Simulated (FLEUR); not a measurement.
**Si: 5 runs along one coordinate**

System: Si (Fd-3m, 2 atoms in the cell).
Method: Kohn-Sham DFT of a periodic cell, PBE, all-electron, no spin polarisation (FLEUR MaX-R8.1 (later development tree)).

The 5 runs differ only in the geometry, by an even scaling of the cell at fixed fractional positions. The structure derives from a Materials Project entry.

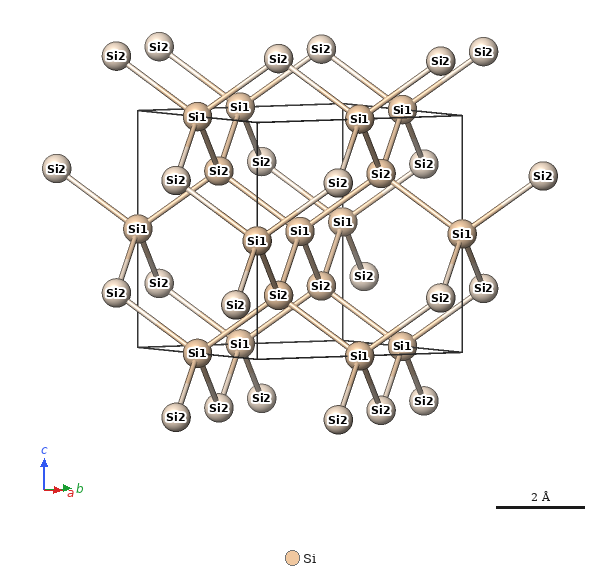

Figure 1. The structure of run 3 (ball-and-stick view of the cell 4 times as large as that of the calculation, set on its symmetry axes, seen at an oblique angle; neighbours outside the cell are drawn fainter; atoms are numbered from 1 in the order of the input).

## Input of run 3
```
<?xml version="1.0" encoding="UTF-8" standalone="no"?>
<fleurInput fleurInputVersion="0.39">
   <comment>
      Si                                                                                                  
   </comment>
   <calculationSetup>
      <cutoffs Kmax="4.5" Gmax="22.5" GmaxXC="22.5" numbands="0"/>
      <scfLoop itmax="60" minDistance="0.00001" maxIterBroyd="15" imix="Anderson" alpha="0.05" precondParam="0.0" spinf="2.0" sdNocoIR="T"/>
      <coreElectrons ctail="T" frcor="F" kcrel="0" coretail_lmax="0"/>
      <xcFunctional name="pbe" relativisticCorrections="F"/>
      <magnetism jspins="1"/>
      <soc l_soc="F" theta="0.0" phi="0.0" spav="F"/>
      <expertModes spex="0" secvar="F"/>
      <geometryOptimization l_f="F" forcealpha="1.0" forcemix="BFGS" epsdisp="0.00001" epsforce="0.00001"/>
      <ldaU l_linMix="F" mixParam="0.05" spinf="1.0"/>
   </calculationSetup>
   <cell>
      <bzIntegration valenceElectrons="24.0" mode="hist" fermiSmearingEnergy="0.00183747">
         <kPointListSelection listName="default-1"/>
         <!-- k-points included here -->
         <xi:include xmlns:xi="http://www.w3.org/2001/XInclude" href="kpts.xml"> </xi:include>
      </bzIntegration>
      <!-- symmetry operations included here -->
      <xi:include xmlns:xi="http://www.w3.org/2001/XInclude" href="sym.xml"> </xi:include>
      <bulkLattice scale="1.0000000000">
         <bravaisMatrix>
            <row-1>    0.0000000000000000     5.1435532944025564     5.1435532944025564</row-1>
            <row-2>    5.1435532944025564     0.0000000000000000     5.1435532944025564</row-2>
            <row-3>    5.1435532944025564     5.1435532944025564     0.0000000000000000</row-3>
         </bravaisMatrix>
      </bulkLattice>
   </cell>
   <atomSpecies>
      <species name="Silicon (Si)" element="Si" atomicNumber="14">
         <mtSphere radius="2.0" gridPoints="681" logIncrement="0.017"/>
         <atomicCutoffs lmax="8" lnonsphr="6"/>
         <electronConfig flipSpins="F">
            <coreConfig>(1s1/2)</coreConfig>
            <valenceConfig>(2s1/2) (2p1/2) (2p3/2) (3s1/2) (3p1/2) (3p3/2)</valenceConfig>
            <stateOccupation state="(3p1/2)" spinUp="0.333333" spinDown="0.333333"/>
            <stateOccupation state="(3p3/2)" spinUp="0.666667" spinDown="0.666667"/>
         </electronConfig>
         <energyParameters s="3" p="3" d="3" f="4"/>
         <lo type="SCLO" l="0" n="2" eDeriv="0"/>
         <lo type="SCLO" l="1" n="2" eDeriv="0"/>
         <lo type="SCLO" l="2" n="3" eDeriv="2"/>
         <lo type="SCLO" l="3" n="4" eDeriv="2"/>
      </species>
   </atomSpecies>
   <atomGroups>
      <atomGroup species="Silicon (Si)">
         <relPos label="                   1">3.000/8.000 3.000/8.000 3.000/8.000</relPos>
         <relPos label="                   2">-3.000/8.000 -3.000/8.000 -3.000/8.000</relPos>
         <force calculate="T" relaxXYZ="TTT"/>
      </atomGroup>
   </atomGroups>
   <output dos="F" band="F" slice="F">
      <checks vchk="F" cdinf="F"/>
      <bandDOS minEnergy="-.5*Htr" maxEnergy="0.5*Htr" sigma="0.015" storeEVData="T"/>
      <vacuumDOS vacdos="F" integ="F" star="F" nstars="0" locx1="0.0" locy1="0.0" locx2="0.0" locy2="0.0" nstm="0" tworkf="0.0"/>
      <unfoldingBand unfoldBand="F" supercellX="1" supercellY="1" supercellZ="1"/>
      <plotting iplot="0" polar="F">
         <plot TwoD="T" vec1="  1.0  0.0  0.0" vec2="  0.0  1.0  0.0" vec3="  0.0  0.0  1.0" zero="  0.0  0.0  0.0" file="plot"/>
      </plotting>
      <chargeDensitySlicing numkpt="0" minEigenval="0.0" maxEigenval="0.0" nnne="0" pallst="F"/>
      <specialOutput eonly="F"/>
      <moessbauerParams electricFieldGradient="T" isomerShift="T" coreHyperfine="T" valenceHyperfine="T"/>
      <magneticCircularDichroism mcd="F" energyLo="-10.0" energyUp="0.0"/>
   </output>
  <!-- We include the file relax.xml here to enable relaxations (see documentation) -->
  <xi:include xmlns:xi="http://www.w3.org/2001/XInclude" href="relax.xml"> <xi:fallback/> </xi:include>
</fleurInput>
```

Command:
```bash
inpgen -f crystal.txt -profile moderate; fleur_MPI
```

Lattice vectors (Å) and fractional positions of run 3:
```
   0.000000    2.721851    2.721851
   2.721851    0.000000    2.721851
   2.721851    2.721851    0.000000
Si  0.500000  0.500000  0.500000
Si  0.750000  0.750000  0.750000
```

Run 4 has the same physical settings and fractional positions; its lattice vectors (Å) are:
```
   0.000000    2.757669    2.757669
   2.757669    0.000000    2.757669
   2.757669    2.757669    0.000000
```

## Results, with one run withheld

| run | volume per atom (Å³) | free energy per atom, from the lowest run given (meV) | gap on the mesh (eV) |
| --- | --- | --- | --- |
| 1 | 18.955 | 33.71 | 0.52 |
| 2 | 19.358 | 16.81 | 0.56 |
| 3 | 20.165 | 0.00 | 0.63 |
| 4 | 20.971 | ? | ? |
| 5 | 21.375 | 9.33 | 0.72 |

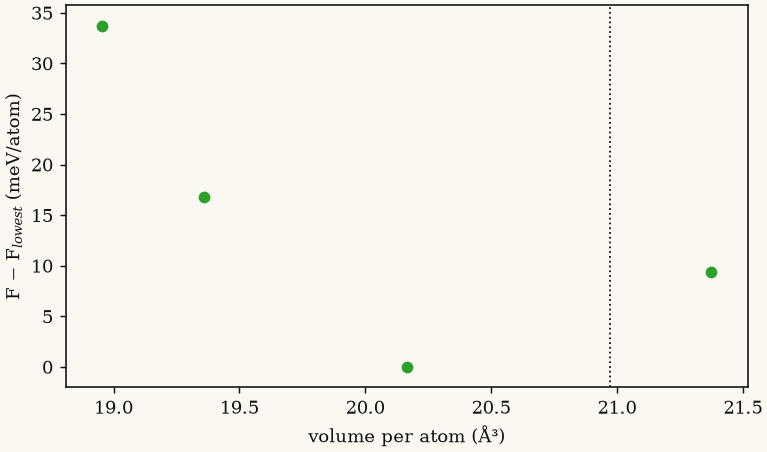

Figure 2. Free energy per atom of the runs given; the dotted line marks run 4.

What should run 4 give?

A quadratic polynomial in V^(−2/3) (the Birch–Murnaghan form), fitted to the 4 runs given, misses them by at most 0.04 meV per atom. With x = V^(−2/3) − 0.13605 Å⁻², it reads F = 2.7904 + 3393.9 x + 7.1568e+05 x² (meV per atom). At run 4 it gives 2.17 meV per atom, and the run itself gives 2.22. The fit has its minimum at 20.460 Å³ per atom, where V d²F/dV² gives 89 GPa: the bulk modulus at this level, since symmetry fixes the shape and the positions. The gap on the mesh goes, without turning, from 0.52 eV in run 1 to 0.72 eV in run 5; run 4 has 0.69 eV. These are gaps of this functional on this mesh, which can miss the band edges; they aren't the measured gap.

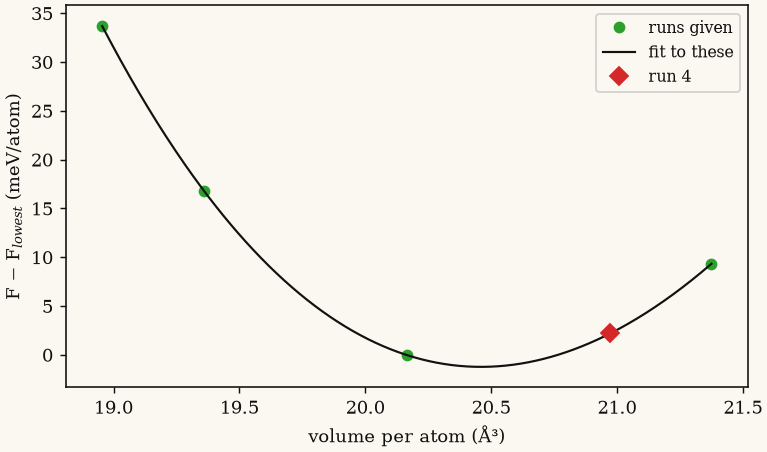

Figure 3. The fit and the withheld run.

## Output (run 4)
```
Welcome to FLEUR        (www.flapw.de)
      MaX-Release 8.1          (www.max-centre.eu)

 ========== k-point set info ==========
 Selected k-point list: default-1
 k-point list type: mesh
 8 x 8 x 8
 Number of k points: 29

 ------------Calculation Setup---------------------------
 Number of MPI-tasks      :            1
 Number of PE/node        :            1
 Number of OMP-threads    :            1
 Most efficient MPI parallelization for:
           1          29
 Additional eigenvalue parallelization possible
 Number of basis functions:          501
 Approximate size of matrices (H+S) per k-point:         0.004 GB
 --------------------------------------------------------

 Iteration:     1   Distance:       7.31611478 me/bohr^3

 Iteration:     2   Distance:       6.91223320 me/bohr^3

 Iteration:     3   Distance:       0.74034496 me/bohr^3

 Iteration:     4   Distance:       0.42417166 me/bohr^3

 Iteration:     5   Distance:       0.17988354 me/bohr^3

 Iteration:     6   Distance:       0.01524691 me/bohr^3

 Iteration:     7   Distance:       0.01573859 me/bohr^3

 Iteration:     8   Distance:       0.00162106 me/bohr^3

 Iteration:     9   Distance:       0.00236182 me/bohr^3

 Iteration:    10   Distance:       0.00012514 me/bohr^3

 Iteration:    11   Distance:       0.00003310 me/bohr^3

 Iteration:    12   Distance:       0.00001248 me/bohr^3

 Iteration:    13   Distance:       0.00000021 me/bohr^3

 ********************************************************************
 Run finished successfully
 Stop message:
   all done
 ********************************************************************
```

Timing: 5 timed runs behind this (PBE equation of state; inputs of 2 atoms) took 28 to 35 s of wall time each (median 33 s), on one thread of Arm Neoverse V1. The hosts were shared with other jobs.
